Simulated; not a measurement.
# The crystal structure of CuBiSeO

CuBiSeO (space group P4/nmm, No. 129); a = 3.953 Å and c = 9.108 Å. Cell and atoms were relaxed with PBE.

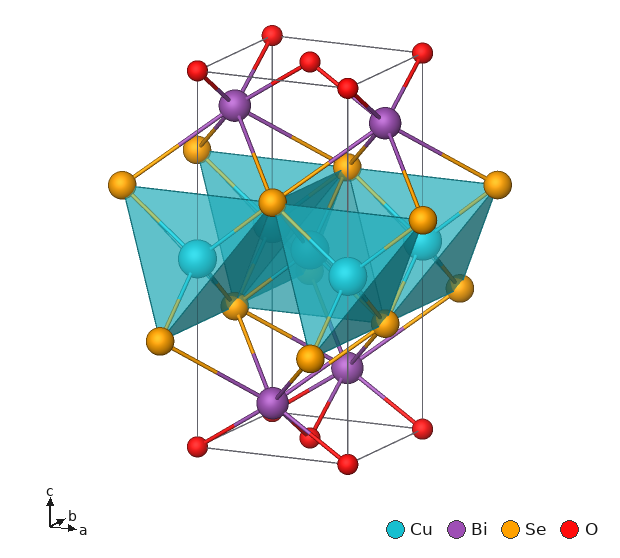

The Cu atoms sit inside the shaded polyhedra. Thin lines mark the conventional cell. Atoms beyond the cell are drawn where they complete the neighbours of those inside.

Around each Cu lie four Se, at the corners of a tetrahedron, 2.52 Å away. Each Bi has four O and four Se neighbours, four at 2.35 Å and four at 3.28 Å, at the corners of a distorted square antiprism. The CuSe₄ tetrahedra share edges and corners with one another. Each Se is bound to four Bi and four Cu. Each O is bound to four Bi. The bonds link all atoms into one three-dimensional net.

The conventional cell holds 2 formula units in 142.3 Å³, which makes a density of 8.58 g/cm³.

Cost of the run (cell relaxation, PBE, CuBiSeO, 8 atoms, k-mesh 8×8×4, cutoff 420 eV): 42 s of wall time on 8 threads of Arm Neoverse V1, shared host.
